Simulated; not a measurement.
# C₂H₃FO₂: Born-Oppenheimer dynamics

What does C₂H₃FO₂ do in its first 20 fs with a Nosé-Hoover thermostat, with the temperature set to 1500 K?

Computed with an electronic-structure code, Gaussian basis. Level: BLYP/6-31G* with D3(BJ) with three-body dispersion.

**1. Structure used throughout**

The structure was relaxed beforehand with PBE0-D4 in a triple-zeta def2 set.

SMILES `FC1OCO1`, 8 atoms, charge 0, spin multiplicity 1.

Atoms are counted from 1 here; the program's logs count them from 0.

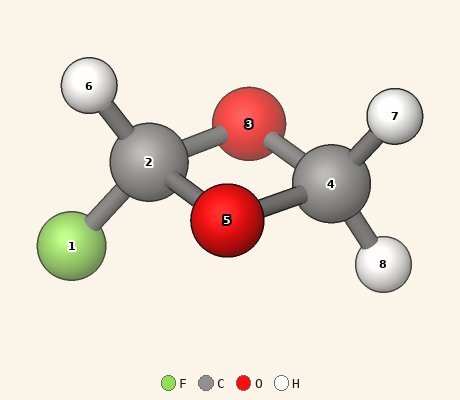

The structure; fluorine green, carbon grey, oxygen red, hydrogen white; atoms are numbered from 1 in the order of the file.

**2. The run**

in.yaml reads:

```yaml
crystal:
  periodic: [false, false, false]
  atoms:
    - {symbol: F, position_ang: [-1.553764, 1.020540, 0.707587]}
    - {symbol: C, position_ang: [-0.332221, 0.847759, 0.158781]}
    - {symbol: O, position_ang: [-0.368251, 0.014253, -0.955020]}
    - {symbol: C, position_ang: [0.435331, -0.891132, -0.208924]}
    - {symbol: O, position_ang: [0.465185, -0.011877, 0.908281]}
    - {symbol: H, position_ang: [0.086589, 1.844220, -0.014574]}
    - {symbol: H, position_ang: [1.423712, -1.038771, -0.653087]}
    - {symbol: H, position_ang: [-0.064383, -1.842193, 0.001256]}
basis:
  gaussian: {orbitals: "6-31G*"}
hamiltonian: {xc: {name: BLYP}, dispersion: d3bjatm}
md: {timestep: 1 fs, n_steps: 20, ensemble: nvt_nose_hoover, temperature: 1500, initial_velocities: maxwell_boltzmann, seed: 270}
```

Launch:

```sh
$ dft run in.yaml --threads 2 --pin off --events-out ev --progress --plain --max-ram 4352MiB
```

The program printed (excerpt; [...] marks lines left out):

```text
Functional definition: BLYP
  name "BLYP"
  cite "Becke, Phys. Rev. A 38, 3098 (1988) doi:10.1103/PhysRevA.38.3098"
  cite "Lee, Yang & Parr, Phys. Rev. B 37, 785 (1988) doi:10.1103/PhysRevB.37.785"
[...]
860 factors; their error is unknown
[...]
mean field -8930.45461294 eV, -328.1881537460 hartree, gradient 1.1e-5 eV, S^2 0.000000; 0 other end points of the search recorded, 0 dependent functions left out
[...]
reference -8930.45480892 eV, -328.1881609482 hartree; 20, 20 occupied and 61, 61 virtual orbitals, 860 factors
md step     0: t =     0.00 fs  T =  1500.0 K  F+E_penalty+E_count = -8930.69240692 eV  E_kin = 1.163340 eV  conserved = -8929.52906693 eV  (28 SCF iters)
[...]
md step     5: t =     5.00 fs  T =   944.6 K  F+E_penalty+E_count = -8930.23901344 eV  E_kin = 0.732632 eV  conserved = -8929.50663744 eV  (30 SCF iters, 3 dispersion substeps)
[...]
md step    10: t =    10.00 fs  T =   384.7 K  F+E_penalty+E_count = -8929.80663794 eV  E_kin = 0.298329 eV  conserved = -8929.50958584 eV  (32 SCF iters, 3 dispersion substeps)
[...]
md step    15: t =    15.00 fs  T =   238.7 K  F+E_penalty+E_count = -8929.68415266 eV  E_kin = 0.185162 eV  conserved = -8929.50181939 eV  (31 SCF iters, 3 dispersion substeps)
[...]
md step    19: t =    19.00 fs  T =   797.6 K  F+E_penalty+E_count = -8930.13056694 eV  E_kin = 0.618600 eV  conserved = -8929.51822007 eV  (32 SCF iters, 3 dispersion substeps)
[...]
md step    20: t =    20.00 fs  T =   705.1 K  F+E_penalty+E_count = -8930.03424496 eV  E_kin = 0.546880 eV  conserved = -8929.49480965 eV  (28 SCF iters, 3 dispersion substeps)
Total energy: -8930.03443195 eV, -328.1727123795 hartree
Atom 0 at    -1.576316     0.954249     0.660404 Å, force    -0.247516     0.399357     0.725466 eV/Å
Atom 1 at    -0.278072     0.877583     0.198906 Å, force    -1.361325    -1.394732    -0.367439 eV/Å
Atom 2 at    -0.379912     0.037836    -0.980036 Å, force     1.119926     0.927860     0.377620 eV/Å
Atom 3 at     0.353548    -0.939136    -0.267936 Å, force    -5.046920     1.123322     3.951914 eV/Å
Atom 4 at     0.556208     0.064157     0.998969 Å, force    -0.540569    -1.554749    -2.615649 eV/Å
Atom 5 at     0.054753     1.871437     0.039759 Å, force     0.642592     1.351653    -0.303273 eV/Å
Atom 6 at     1.222329    -1.231744    -0.628076 Å, force     4.719140    -1.201622    -1.923488 eV/Å
Atom 7 at    -0.336489    -1.791509    -0.006098 Å, force     0.714671     0.348912     0.154850 eV/Å
Dipole moment:     0.271894    -0.173962    -0.181070 e Å
```

Wall time 27 s (2 threads of Arm Neoverse V1, shared host).

**3. The trajectory**

Step by step, with energies from the first frame:

| time (fs) | T (K) | potential (meV) | conserved (meV) | C4–O5 (Å) |
| --- | --- | --- | --- | --- |
| 0.0 | 1500 | 0.0 | 0.00 | 1.422 |
| 1.0 | 1457 | 44.0 | 11.01 | 1.458 |
| 2.0 | 1240 | 222.7 | 21.22 | 1.494 |
| 3.0 | 1035 | 386.3 | 25.69 | 1.529 |
| 4.0 | 936 | 463.7 | 25.84 | 1.563 |
| 5.0 | 945 | 453.4 | 22.43 | 1.594 |
| 6.0 | 987 | 412.3 | 14.20 | 1.624 |
| 7.0 | 910 | 462.8 | 4.25 | 1.650 |
| 8.0 | 599 | 713.3 | 13.78 | 1.673 |
| 9.0 | 305 | 968.6 | 40.81 | 1.691 |
| 10.0 | 385 | 885.8 | 19.48 | 1.705 |
| 11.0 | 565 | 729.1 | 2.13 | 1.714 |
| 12.0 | 509 | 783.6 | 13.11 | 1.719 |
| 13.0 | 323 | 939.5 | 24.33 | 1.720 |
| 14.0 | 205 | 1034.8 | 27.96 | 1.717 |
| 15.0 | 239 | 1008.3 | 27.25 | 1.710 |
| 16.0 | 414 | 869.5 | 23.88 | 1.700 |
| 17.0 | 657 | 674.2 | 16.61 | 1.687 |
| 18.0 | 828 | 532.9 | 7.08 | 1.671 |
| 19.0 | 798 | 561.8 | 10.85 | 1.652 |
| 20.0 | 705 | 658.2 | 34.26 | 1.629 |

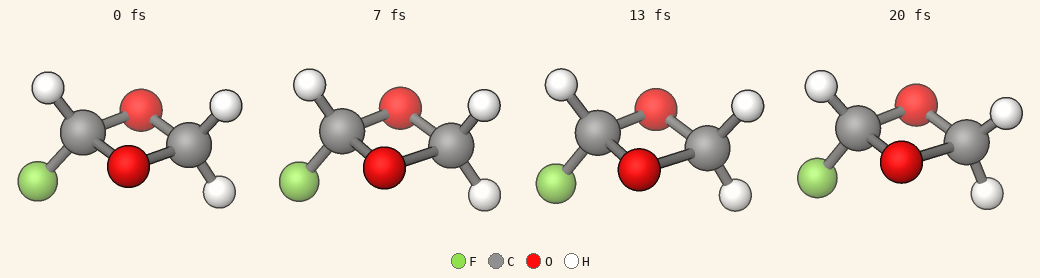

Four frames; sticks are those of the first frame.

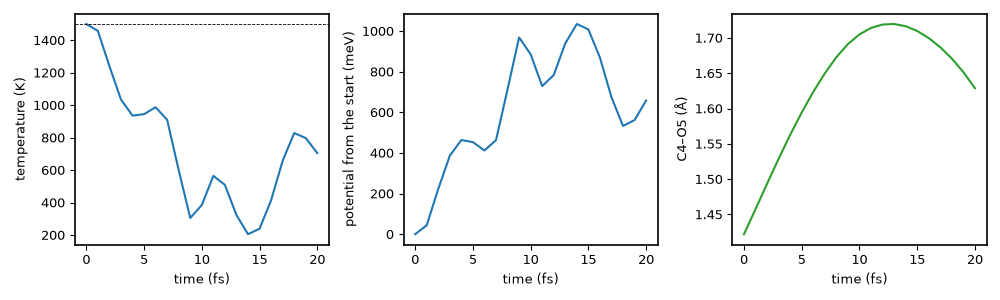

Temperature (the set value dashed), potential energy and the bond that swings most.

Positions (Å) and forces (eV/Å) at 20.0 fs:

```xyz
8

F    -1.576    0.954    0.660   -0.248    0.399    0.725
C    -0.278    0.878    0.199   -1.361   -1.395   -0.367
O    -0.380    0.038   -0.980    1.120    0.928    0.378
C     0.354   -0.939   -0.268   -5.047    1.123    3.952
O     0.556    0.064    0.999   -0.541   -1.555   -2.616
H     0.055    1.871    0.040    0.643    1.352   -0.303
H     1.222   -1.232   -0.628    4.719   -1.202   -1.923
H    -0.336   -1.792   -0.006    0.715    0.349    0.155
```

**4. Summary of results**

```
                              quantity                          value
                                length             20 steps of 1.0 fs
     temperature, first and last frame                    1500, 705 K
              temperature, second half  mean 512 K, from 205 to 828 K
                swing of the potential                       1035 meV
largest change of the conserved energy                      40.81 meV
                        range of C4–O5               1.422 to 1.720 Å
```

**Reading.** From 1500 K at the start the temperature swings between 205 and 1500 K: with 8 atoms it has no steady value yet; starting near a minimum, about half of the kinetic energy flows into the potential. The conserved energy moves by 40.81 meV, 3.9 % of the potential's swing. C4–O5 swings as far as any bond, by 0.30 Å; no bond breaks. A run of 20 fs gives no averages.
